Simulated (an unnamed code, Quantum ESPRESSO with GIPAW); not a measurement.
# Second-order quadrupolar lines: ¹⁷O in SiO₂

SiO₂ (space group I4/mmm, No. 139). The magnetic shielding tensors come from a GIPAW calculation (PBEsol, Quantum ESPRESSO), after the atoms had been relaxed in the given cell. The field gradients at the nuclei come from a PBEsol calculation by the unnamed code on the same atoms. ¹⁷O has spin 5/2. Drawn is its central transition under fast spinning, to second order in the quadrupolar coupling, with 2.7 ppm of broadening; dotted lines mark the isotropic shifts.

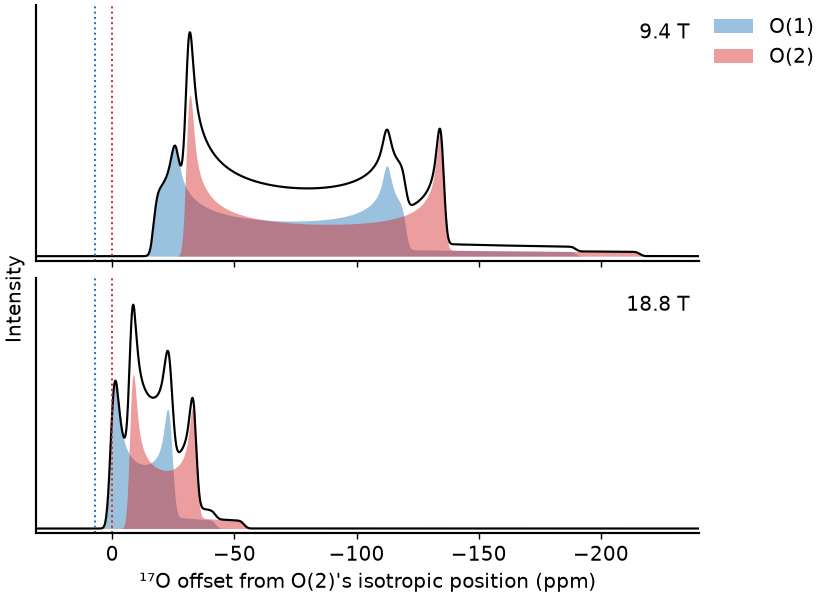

```
site                       neighbours  atoms in the computed cell  offset (ppm)  C_Q (MHz)     η
O(1)  the bridge Si–O–Si (angle 159°)                           4           6.9       6.21  0.08
O(2)  the bridge Si–O–Si (angle 180°)                           4           0.0       6.51  0.01
```

Each site gives one such line: its steps and horns come from crystallites in all orientations, not from several sites. In silica, couplings of ¹⁷O computed this way come out about a tenth above measured ones. The second-order effect pulls the line to the right of its isotropic position, the centre of gravity of O(2) by 86.4 ppm at 9.4 T and by 21.6 ppm at 18.8 T. In ppm it falls with the square of the field, so the line also narrows by the same factor, 4.0. SiO₂ normally takes another structure (P3₁21).

Measured cost of this study's runs, whether or not they are used above (PBEsol, SiO2, 12 atoms, k-mesh 4×4×4), on shared hosts:

| program | run | cutoff | hardware | wall time |
| --- | --- | --- | --- | --- |
| unnamed code | SCF and fields at the nuclei | 420 eV | 4 threads of Arm Neoverse V1 | 4.9 s |

Each time is that of one step. Some steps read the files of earlier runs, which need not all be listed here.

[This study's Quantum ESPRESSO runs used a patched development version (8.0dev).]
